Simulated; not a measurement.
**The (100) face of fcc Au (8-atom slab): surface electronic structure**

Wanted: the bands by layer, the work function or ionisation potential, and valence spectra of the (100) face of fcc Au (8-atom slab). Spin–orbit coupling is left out of the bands unless a step names it.

Main program and level: unnamed code; DFT, PBEsol, plane-wave PAW, default files, scalar-relativistic.

## Step 1: Starting point

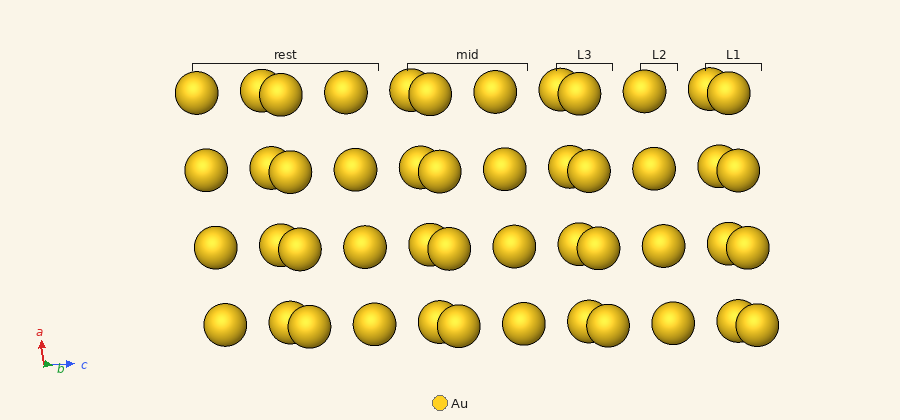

The cell as given, from the side, with the c axis across the page (gold yellow). 3×1×1 cells are drawn. Some periodic images of atoms are drawn too.

The cell holds 8 atoms: 8 Au. Its edges and angles: a = 2.878 Å, b = 4.070 Å, c = 30.245 Å, α = 90.0°, β = 90.0°, γ = 135.0°. It derives from Au. How the cell was made: stoichiometric; both faces alike. Regions: L1, 1 atom (1 Au); L2, 1 atom (1 Au); L3, 1 atom (1 Au); mid, 2 atoms (2 Au); rest, 3 atoms (3 Au). Vacuum lies along c.

## Step 2: Relaxation

Levels and vacuum steps follow bond lengths, so the atoms are relaxed first. 2 atoms are held to stand for the bulk.

The input, input.yaml:

```yaml
crystal:
  lattice:
    - [2.8779245994, 0.0, 0.0]
    - [-2.8779245994, 2.8779245994, 0.0]
    - [0.0, 0.0, 30.245]
  atoms:
    - { symbol: Au, position: [1.0, 1.0, 0.73549347] }
    - { symbol: Au, position: [1.0, 0.5, 0.668209621] }
    - { symbol: Au, position: [1.0, 1.0, 0.600925773] }
    - { symbol: Au, position: [1.0, 0.5, 0.533641924] }
    - { symbol: Au, position: [1.0, 1.0, 0.466358076] }
    - { symbol: Au, position: [1.0, 0.5, 0.399074227] }
    - { symbol: Au, position: [1.0, 1.0, 0.331790379] }
    - { symbol: Au, position: [1.0, 0.5, 0.26450653] }
kpoints:
  mp_grid: { grid: [14, 14, 1] }
scf:
  occupations: { method: fermi_dirac, width: 0.05 }
  n_extra_bands: 8
hamiltonian:
  xc: pbesol
  pseudopotentials: { kind: paw }
output:
  forces: true
  write_potential: true
  volumetric_format: []
relax:
  f_tol: 0.03
  max_steps: 45
  constraints: [{ sites: [3, 4] }]
```

The run is started by

```console
$ dft run input.yaml --threads 4 --pin off --max-ram 12288MiB --backend cpu --events-out ev --progress --plain --runs-dir out
```

Numbers of over 12 decimals in the logs are rounded to 6 here.

Output:

```text
scf.n_extra_bands = 8 over 76 filled bands (N_el = 152.0): the run solves 84 bands
Engine: dft, aarch64-unknown-linux-gnu
Pseudopotentials: kind: paw
Pseudopotential: Au, paw, valence charge 19, recommended cutoff 420 eV (normal), Au.paw
Functional definition: PBEsol
  exchange = pbesol_x
  correlation = pbesol_c
Crystal: 8 atoms, lattice volume = 250.503 Å³
Basis set: ecut = 420 eV, 4889 PW (Γ), exchange–correlation on 40×60×432 points (8 copies of the dense FFT grid, shifted against one another)
Bands: 84, of which v1, the nominal top of the filled ones, is band 76 counted from 1 (75 counted from 0)
Symmetry: 16 space group operations
Space group: P4/nmm (ITA 129), of the structure as read, at distance tolerance 6.3e-5 Å
k-points: 36 of 196
Non-local potential: Au, projectors of the file, l = 0: 3, l = 1: 2, l = 2: 2, l = 3: 1
PAW form: soft (Blöchl's): semilocal exchange-correlation on the pseudo side does not see the compensation charge
PAW frozen core: Au, regenerated for the run's functional, and the local potential with it (the file was generated under x = pbe(κ = 0.804, μ = 0.219515), c = pbe(β = 0.066725))
PAW one-centre angular grid: Au, 590 points (default); XC on 64 Gauss nodes
Initial density: superposition of atomic densities (neutral atoms: chi_scale 0, normalization atom), corrected by the library's trained network
Initial wavefunctions: pseudopotential atomic-orbital guess
Functional: x = pbesol(κ = 0.804, μ = 0.123457), c = pbesol(β = 0.046)
SCF iter   1: F=—  HF=-104055.620161 eV  |F-HF|=—  |Δ(HF+E_count)|=         —  Δρ=6.60e-3  dr2=1.59e0  ethr=1.77e-3  ⟨swp⟩=6.6  Hψ=11932  notcnv=0  defer=5
preconditioner: auto → LDOS  [metal: Δε(μ)=0.030 eV  Ē_g=7.272 eV  σ=0.050 eV  W_gap=0.15  n_scr=68 (ndim 8)  ℏωp=22.0 eV  f_vac=0.429  D(μ)=3.48/eV (n_scr^D=14)  β→1.0]
SCF iter   2: F=—  HF=-104055.566001 eV  |F-HF|=—  |Δ(HF+E_count)|=   5.42e-2  Δρ=3.31e-3  dr2=1.14e-1  ethr=1.05e-3  ⟨swp⟩=2.0  Hψ=3884  notcnv=0  defer=57
SCF iter   3: F=—  HF=-104055.562822 eV  |F-HF|=—  |Δ(HF+E_count)|=   3.18e-3  Δρ=1.93e-3  dr2=1.34e-2  ethr=7.48e-5  ⟨swp⟩=2.1  Hψ=4605  notcnv=0  defer=58
SCF iter   4: F=—  HF=-104055.560199 eV  |F-HF|=—  |Δ(HF+E_count)|=   2.62e-3  Δρ=5.18e-4  dr2=8.41e-4  ethr=8.79e-6  ⟨swp⟩=2.4  Hψ=5389  notcnv=0  defer=58
SCF iter   5: F=—  HF=-104055.560015 eV  |F-HF|=—  |Δ(HF+E_count)|=   1.85e-4  Δρ=8.36e-5  dr2=2.93e-5  ethr=5.54e-7  ⟨swp⟩=2.7  Hψ=5448  notcnv=0  defer=58
SCF iter   6: F=-104055.560009 eV  HF=-104055.560012 eV  |F-HF|=3.00e-6  |Δ(HF+E_count)|=   2.69e-6  Δρ=2.75e-5  dr2=4.48e-6  ethr=1.48e-8  ⟨swp⟩=13.5  Hψ=32125  notcnv=0
SCF 1 converged in 6 iterations: F = -104055.560009 eV  dr2 = 4.48e-6
  greatest PAW one-centre occupation: 1.001 electrons in one spin orbital (limit 2), on the Au atom at site 5 (counted from 0), in its partial waves of l = 0
relax step   1: F+E_penalty+E_count = -104055.56000887 eV  Δ(F+E_penalty+E_count) = +0.000e0 eV  max|allowed force component| = 1.391e-1 eV/Å  Δτ_max = 0.0000 Å  (6 SCF iters, dr2 threshold 2.25e-5 eV, accepted)
Initial density: handed on by an earlier stage of this run
Initial wavefunctions: those handed on with the density
iter 1 solved again at ethr=3.47e-5 eV; its pass at ethr=3.10e-3 eV (dr2=5.28e-2 eV) is discarded
SCF iter   1: F=—  HF=-104055.567329 eV  |F-HF|=—  |Δ(HF+E_count)|=         —  Δρ=3.30e-3  dr2=5.19e-2  ethr=3.47e-5  ⟨swp⟩=2.0  Hψ=11710  notcnv=0  defer=59
preconditioner: auto → LDOS  [metal: Δε(μ)=0.014 eV  Ē_g=7.326 eV  σ=0.050 eV  W_gap=0.07  n_scr=68 (ndim 8)  ℏωp=22.0 eV  f_vac=0.427  D(μ)=3.03/eV (n_scr^D=14)  β→1.0]
SCF iter   2: F=—  HF=-104055.564314 eV  |F-HF|=—  |Δ(HF+E_count)|=   3.01e-3  Δρ=2.09e-3  dr2=2.46e-2  ethr=3.42e-5  ⟨swp⟩=2.1  Hψ=5057  notcnv=0  defer=59
SCF iter   3: F=—  HF=-104055.558967 eV  |F-HF|=—  |Δ(HF+E_count)|=   5.35e-3  Δρ=4.54e-4  dr2=5.88e-4  ethr=1.62e-5  ⟨swp⟩=2.0  Hψ=4636  notcnv=0  defer=59
SCF iter   4: F=—  HF=-104055.558777 eV  |F-HF|=—  |Δ(HF+E_count)|=   1.90e-4  Δρ=8.27e-5  dr2=1.69e-5  ethr=3.87e-7  ⟨swp⟩=3.1  Hψ=6247  notcnv=0  defer=59
SCF iter   5: F=-104055.558774 eV  HF=-104055.558775 eV  |F-HF|=1.51e-7  |Δ(HF+E_count)|=   1.94e-6  Δρ=1.98e-5  dr2=1.08e-6  ethr=7.95e-10  ⟨swp⟩=13.1  Hψ=29161  notcnv=0
SCF 2 converged in 5 iterations: F = -104055.558774 eV  dr2 = 1.08e-6
  Residual-converged pass: ⟨swp⟩=1.0  Hψ=3168  notcnv=0  max |occ|·‖R‖ = 7.0e-9 eV (tolerance 1.0e-8 eV)  dr2=1.08e-6  dr2_onsite=7.66e-8  max |Δocc| = 6.6e-11
relax step   2: F+E_penalty+E_count = -104055.55877448 eV  Δ(F+E_penalty+E_count) = +1.234e-3 eV  max|allowed force component| = 1.672e-1 eV/Å  Δτ_max = 0.0721 Å  (5 SCF iters, dr2 threshold 1.21e-6 eV, rejected (line search))
SCF iter   1: F=—  HF=-104055.566307 eV  |F-HF|=—  |Δ(HF+E_count)|=         —  Δρ=1.77e-3  dr2=1.49e-2  ethr=1.01e-4  ⟨swp⟩=4.8  Hψ=6628  notcnv=0  defer=59
preconditioner: auto → LDOS  [metal: Δε(μ)=0.029 eV  Ē_g=7.338 eV  σ=0.050 eV  W_gap=0.15  n_scr=68 (ndim 8)  ℏωp=22.0 eV  f_vac=0.428  D(μ)=3.12/eV (n_scr^D=14)  β→1.0]
SCF iter   2: F=—  HF=-104055.565076 eV  |F-HF|=—  |Δ(HF+E_count)|=   1.23e-3  Δρ=1.14e-3  dr2=6.81e-3  ethr=9.81e-6  ⟨swp⟩=2.8  Hψ=5887  notcnv=0  defer=59
SCF iter   3: F=—  HF=-104055.563576 eV  |F-HF|=—  |Δ(HF+E_count)|=   1.50e-3  Δρ=2.64e-4  dr2=2.17e-4  ethr=4.48e-6  ⟨swp⟩=2.2  Hψ=4827  notcnv=0  defer=59
SCF iter   4: F=—  HF=-104055.563516 eV  |F-HF|=—  |Δ(HF+E_count)|=   6.03e-5  Δρ=4.33e-5  dr2=4.15e-6  ethr=1.43e-7  ⟨swp⟩=2.8  Hψ=5827  notcnv=0  defer=59
SCF iter   5: F=—  HF=-104055.563489 eV  |F-HF|=—  |Δ(HF+E_count)|=   2.66e-5  Δρ=1.13e-5  dr2=2.57e-7  ethr=2.73e-9  ⟨swp⟩=2.2  Hψ=5273  notcnv=0  defer=59
SCF iter   6: F=-104055.563489 eV  HF=-104055.563489 eV  |F-HF|=1.28e-8  |Δ(HF+E_count)|=   1.26e-7  Δρ=3.67e-6  dr2=4.12e-8  ethr=6.58e-11  ⟨swp⟩=11.9  Hψ=24983  notcnv=0
SCF 3 converged in 6 iterations: F = -104055.563489 eV  dr2 = 4.12e-8
relax step   3: F+E_penalty+E_count = -104055.56348910 eV  Δ(F+E_penalty+E_count) = -3.480e-3 eV  max|allowed force component| = 1.946e-3 eV/Å  Δτ_max = 0.0327 Å  (6 SCF iters, accepted)
NSCF: frozen V_eff on 36 k-points
the band table was solved once a step of the walk had ended and its energy, with any forces and stress, was formed, with the checks that follow a solve (14184 applications of the Hamiltonian). They found nothing against the state; the energy, forces and stress were not computed again (output.eigenvalues in the input reference)
WARN: The output density's exchange-correlation potential varies sharply where the density is thin. Do not read a vacuum level from v_tot or v_xc, or from such a field of the output density. On a cell that repeats whose density bears no net charge and no dipole along the vacuum's axis use v_es (v_loc + v_h of the components); under efield.dipole_correction with no amplitude use v_es + v_field, which holds any externa [...]
SCF converged after 6 iterations
Free energy (F): -104055.563489 eV
Harris-Foulkes:  -104055.563489 eV  (|F-HF|=1.28e-8)
Internal energy: -104055.539317 eV  (E = F + TS)
E sigma→0 (E₀):  -104055.551403 eV
Entropy (-TS):   -0.024172 eV (-3.022 meV/atom)
Fermi energy:    8.735007 eV
--- Per-component energies (eV) ---
  E_band       = -3441.085033
  E_kinetic    = 4836.343583
  E_local      = -285575.328295  (includes V_loc(G=0)·N_el)
  E_nonlocal   = 621.916346
  E_hartree    = 140890.048145
  E_xc         = -1810.348725
  E_vxc        = -2193.678827  (∫ρ·V_xc dr)
  E_paw        = -76526.624637  (= ΣΔE_a)
  E_vpaw       = -2910.422568  (= ΣTr[D̂ρ^β])
  E_aug_tail   = 0.011544  (compensation charges beyond the density's cutoff)
  E_ewald      = 113505.966889
  E_core_change = 2.475833  (= ΣΔE_core)
  E_smearing   = -0.024172  (= −TS)
  E_closure    = 0.000000  (closes the sum)
  Σ components = -104055.563489   (vs F -104055.563489, Δ=0.00e0)
--- Forces (eV/Å), atoms counted from 1 ---
  atom   1  Au     0.00000000     0.00000000     0.00002497
  atom   2  Au     0.00000000     0.00000000     0.00194636
  atom   3  Au     0.00000000     0.00000000    -0.00010176
  atom   4  Au     0.00000000     0.00000000     0.06030585
  atom   5  Au     0.00000000     0.00000000    -0.06030585
  atom   6  Au     0.00000000     0.00000000     0.00010176
  atom   7  Au     0.00000000     0.00000000    -0.00194636
  atom   8  Au     0.00000000     0.00000000    -0.00002497
  max |Σ_I F_I| component: 2.17e-19 eV/Å
--- Band table (eV; the first three rows and the last of 36) ---
  k-point 0: bands = [... 72 lower, 6.8799, 6.8799, 6.9009, 6.9080, 7.0865, 7.0865, 7.5403, 9.2504, ... 4 higher]
  k-point 1: bands = [... 72 lower, 6.7471, 6.8253, 6.8390, 6.9210, 6.9608, 7.0884, 8.0178, 9.5590, ... 4 higher]
  k-point 2: bands = [... 72 lower, 6.6076, 6.7123, 6.8386, 7.0167, 7.0412, 7.4259, 8.7568, 10.2653, ... 4 higher]
  k-point 35: bands = [... 72 lower, 10.1922, 10.1922, 11.3129, 11.3129, 12.6581, 12.6581, 13.6370, 13.6370, ... 4 higher]
--- Relaxed structure (3 steps of the walk, 2 accepted, 0 SCFs on fresh bases) ---
  F+E_penalty+E_count = -104055.56348910 eV   max|allowed force component| = 1.946e-3 eV/Å
  atoms:
    - { symbol: Au, position: [1.0, 1.0, 0.736093] }
    - { symbol: Au, position: [1.0, 0.5, 0.669292] }
    - { symbol: Au, position: [1.0, 1.0, 0.601470] }
    - { symbol: Au, position: [1.0, 0.5, 0.533642] }
    - { symbol: Au, position: [1.0, 1.0, 0.466358076] }
    - { symbol: Au, position: [1.0, 0.5, 0.398530] }
    - { symbol: Au, position: [1.0, 1.0, 0.330708] }
    - { symbol: Au, position: [1.0, 0.5, 0.263907] }
```

Elapsed: 25 s, on 4 threads of Arm Neoverse V2, shared host; peak memory 1.2 GiB.

Step by step:

| step | energy less that of the first step (eV) | largest force component (eV/Å) |
| --- | --- | --- |
| 1 | 0.0000 | 0.1391 |
| 2 | 0.0012 | 0.1672 |
| 3 | -0.0035 | 0.0019 |

Relaxation step 2 was tried and not accepted.

Forces are held to the 16 operations that the run works with; a distortion that breaks them can't arise in this run.

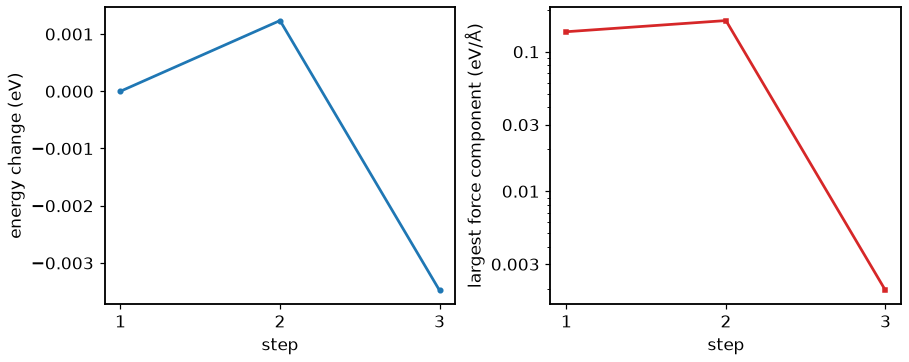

Energy and largest force along the relaxation.

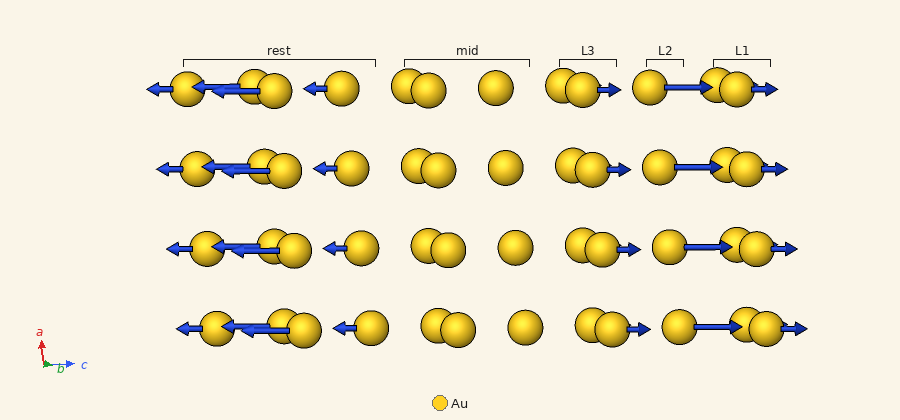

Displacements in the relaxation, exaggerated; the longest in the cell stands for 0.03 Å. 3×1×1 cells are drawn. Some periodic images of atoms are drawn too.

The atoms that moved most (Å):

| atom | dx | dy | dz | length |
| --- | --- | --- | --- | --- |
| Au7 | 0.000 | 0.000 | -0.033 | 0.033 |
| Au2 | 0.000 | 0.000 | 0.033 | 0.033 |
| Au8 | 0.000 | 0.000 | -0.018 | 0.018 |
| Au1 | 0.000 | 0.000 | 0.018 | 0.018 |
| Au3 | 0.000 | 0.000 | 0.016 | 0.016 |
| Au6 | 0.000 | 0.000 | -0.016 | 0.016 |

This step gave:

- free energy: -104055.5635 eV
- energy at zero smearing: -104055.5514 eV
- smearing term TS: 0.02417 eV
- Fermi energy: 8.735 eV
- symmetry operations: 16
- work function, upper face: 5.184 eV
- work function, lower face: 5.184 eV

The relaxation ends 0.4 meV an atom lower, with a largest force component of 0.0019 eV/Å on the free atoms.

## Step 3: Bands by layer

The main run: bands along the zone's path, each state's share in the top and middle regions, the DOS and the planar potential.

The input, input.yaml:

```yaml
crystal:
  lattice:
    - [2.8779245994, 0.0, 0.0]
    - [-2.8779245994, 2.8779245994, 0.0]
    - [0.0, 0.0, 30.245]
  atoms:
    - { symbol: Au, position: [1.0, 1.0, 0.7360927228] }
    - { symbol: Au, position: [1.0, 0.5, 0.6692915465] }
    - { symbol: Au, position: [1.0, 1.0, 0.6014695972] }
    - { symbol: Au, position: [1.0, 0.5, 0.533641924] }
    - { symbol: Au, position: [1.0, 1.0, 0.466358076] }
    - { symbol: Au, position: [1.0, 0.5, 0.3985304028] }
    - { symbol: Au, position: [1.0, 1.0, 0.3307084535] }
    - { symbol: Au, position: [1.0, 0.5, 0.2639072772] }
kpoints:
  mp_grid: { grid: [18, 18, 1] }
scf:
  occupations: { method: fermi_dirac, width: 0.05 }
  n_extra_bands: 9
hamiltonian:
  xc: pbesol
  pseudopotentials: { kind: paw }
output:
  forces: true
  write_potential: true
  volumetric_format: []
  efg: { contact_densities: true }
  dos:
    projected: true
    de: 0.05
    e_range: [-30, 12]
    method: { smearing: { sigma: 0.15, scheme: gaussian } }
  eigenstates:
    kpoints:
      - [0.5, 0.0, 0.0]
      - [0.45833333, 0.0, 0.0]
      - [0.41666667, 0.0, 0.0]
      - [0.375, 0.0, 0.0]
      - [0.33333333, 0.0, 0.0]
      - [0.29166667, 0.0, 0.0]
      # [... 29 more points ...]
      - [0.05555556, 0.05555556, 0.0]
      - [0.02777778, 0.02777778, 0.0]
    e_range: [-8.0, 4.0]
    unfold:
      supercell_matrix: [[1, 0, 0], [0, 1, 0], [0, 0, 1]]
      layers:
        axis: 3
        edges: [0.131654, 0.364619, 0.399288, 0.600712, 0.63538, 0.868346]
```

Output:

```text
[...]
Au: output.efg is read without spin–orbit coupling, which moves field gradients at and beside such atoms by some per cent and up to a factor of two; PAW files take it under magnetization.noncollinear and magnetization.spin_orbit
[...]
Crystal: 8 atoms, lattice volume = 250.503 Å³
Basis set: ecut = 420 eV, 4889 PW (Γ), exchange–correlation on 40×60×432 points (8 copies of the dense FFT grid, shifted against one another)
Bands: 85, of which v1, the nominal top of the filled ones, is band 76 counted from 1 (75 counted from 0)
Symmetry: 16 space group operations
[...]
k-points: 55 of 324
[...]
SCF iter   1: F=—  HF=-104055.636330 eV  |F-HF|=—  |Δ(HF+E_count)|=         —  Δρ=6.66e-3  dr2=1.65e0  ethr=1.77e-3  ⟨swp⟩=6.5  Hψ=18268  notcnv=0  defer=16
[...]
SCF iter   8: F=-104055.572966 eV  HF=-104055.572966 eV  |F-HF|=1.03e-8  |Δ(HF+E_count)|=   8.44e-9  Δρ=2.78e-6  dr2=1.79e-8  ethr=6.58e-11  ⟨swp⟩=18.8  Hψ=41614  notcnv=0
SCF 1 converged in 8 iterations: F = -104055.572966 eV  dr2 = 1.79e-8
[...]
NSCF: frozen V_eff on 37 k-points
WARN: The input density's exchange-correlation potential varies sharply where the density is thin. Do not read a vacuum level from v_tot or v_xc, or from such a field of the output density. On a cell that repeats whose density bears no net charge and no dipole along the vacuum's axis use v_es (v_loc + v_h of the components); under efield.dipole_correction with no amplitude use v_es + v_field, which holds any external [...]
SCF converged after 8 iterations
Free energy (F): -104055.572966 eV
[...]
Internal energy: -104055.551200 eV  (E = F + TS)
E sigma→0 (E₀):  -104055.562083 eV
Entropy (-TS):   -0.021766 eV (-2.721 meV/atom)
Fermi energy:    8.709834 eV
[...]
--- Forces (eV/Å), atoms counted from 1 ---
  atom   1  Au     0.00000000     0.00000000    -0.00744470
  atom   2  Au     0.00000000     0.00000000    -0.00041185
  atom   3  Au     0.00000000     0.00000000     0.01089507
  atom   4  Au    -0.00000000     0.00000000     0.05990396
  atom   5  Au    -0.00000000    -0.00000000    -0.05990396
  atom   6  Au     0.00000000     0.00000000    -0.01089507
  atom   7  Au     0.00000000     0.00000000     0.00041185
  atom   8  Au     0.00000000     0.00000000     0.00744470
  max |Σ_I F_I| component: 8.67e-19 eV/Å
--- PAW observables at the nuclei: V_zz in 10²¹ V/m², potentials from the cell's mean, atoms counted from 1 ---
  atom   1  Au V_zz =    +9.988423   η = 0.0000   by run symmetry: allowed
            electrostatic potential = -16449.762569 V   contact ρ = 13062157.917088 e/Å³
  atom   2  Au V_zz =    -1.493441   η = 0.0000   by run symmetry: allowed
            electrostatic potential = -16449.305801 V   contact ρ = 13062087.692666 e/Å³
  atom   3  Au V_zz =    +0.502673   η = 0.0000   by run symmetry: allowed
            electrostatic potential = -16449.261523 V   contact ρ = 13062094.691921 e/Å³
  atom   4  Au V_zz =    -0.483766   η = 0.0000   by run symmetry: allowed
            electrostatic potential = -16449.246932 V   contact ρ = 13062100.348487 e/Å³
  atom   5  Au V_zz =    -0.483766   η = 0.0000   by run symmetry: allowed
            electrostatic potential = -16449.246932 V   contact ρ = 13062100.348487 e/Å³
  atom   6  Au V_zz =    +0.502673   η = 0.0000   by run symmetry: allowed
            electrostatic potential = -16449.261523 V   contact ρ = 13062094.691921 e/Å³
  atom   7  Au V_zz =    -1.493441   η = 0.0000   by run symmetry: allowed
            electrostatic potential = -16449.305801 V   contact ρ = 13062087.692666 e/Å³
  atom   8  Au V_zz =    +9.988423   η = 0.0000   by run symmetry: allowed
            electrostatic potential = -16449.762569 V   contact ρ = 13062157.917088 e/Å³
--- Band table (eV; the first three rows and the last of 55) ---
  k-point 0: bands = [... 72 lower, 6.8742, 6.8742, 6.8961, 6.9026, 7.0757, 7.0757, 7.5327, 9.2492, ... 5 higher]
  k-point 1: bands = [... 72 lower, 6.8343, 6.8453, 6.8572, 6.8721, 6.9334, 7.0796, 7.8617, 9.4421, ... 5 higher]
  k-point 2: bands = [... 72 lower, 6.6568, 6.7595, 6.7957, 6.9933, 7.0609, 7.1561, 8.4106, 9.9203, ... 5 higher]
  k-point 54: bands = [... 72 lower, 10.1809, 10.1809, 11.3062, 11.3062, 12.6501, 12.6501, 13.6229, 13.6229, ... 5 higher]
```

Wall time 27 s (4 threads); peak memory 1.4 GiB; 1.8 min of CPU time.

This step gave:

```yaml
free_energy: -104055.5730 eV
energy_at_zero_smearing: -104055.5621 eV
smearing_term_ts: 0.02177 eV
fermi_energy: 8.710 eV
zero_of_energy: Fermi level
share_of_occupied_states_in_no_projected_shell: 0.0143 of the occupied states in the window
dos_at_the_fermi_level: 2.539 states/eV/cell
work_function_upper_face: 5.221 eV
work_function_lower_face: 5.221 eV
```

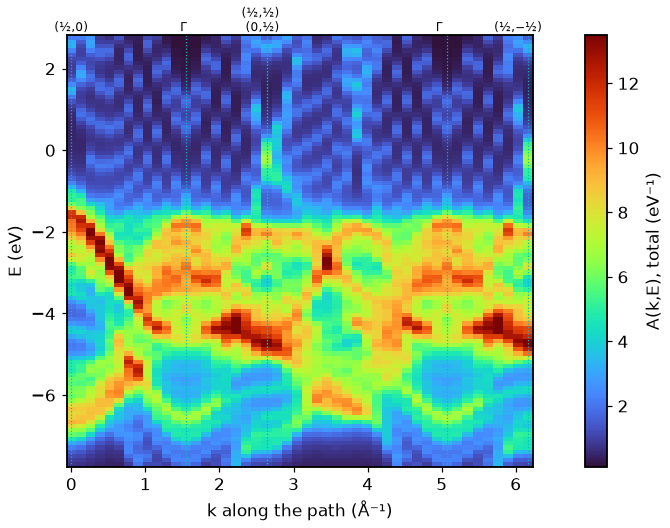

A(k,E), total over k along the path and E. Zero: Fermi level.

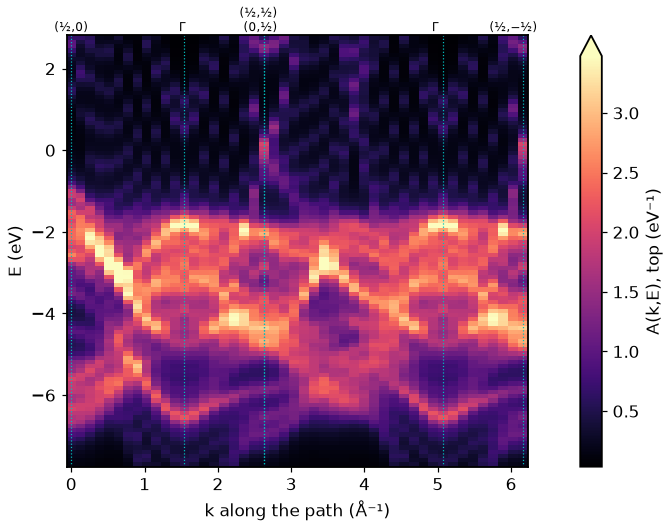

A(k,E), top over k along the path and E. Zero: Fermi level.

(Part 1 of 2 ends here.)

[Logs are printed without paths, hosts, clocks, repeated set-up lines and the standing remarks that a program may print on its own settings, such as how far it seeks lower states.]

[Hosts, paths, dates, database ids (printed as entryN), source tags and the programs' standing remarks are cut or masked in the printed files.]

[Maps of the electrostatic potential energy from the program leave out the sawtooth potential of an applied field or a dipole correction, so their vacuum need not be flat; work functions include it.]
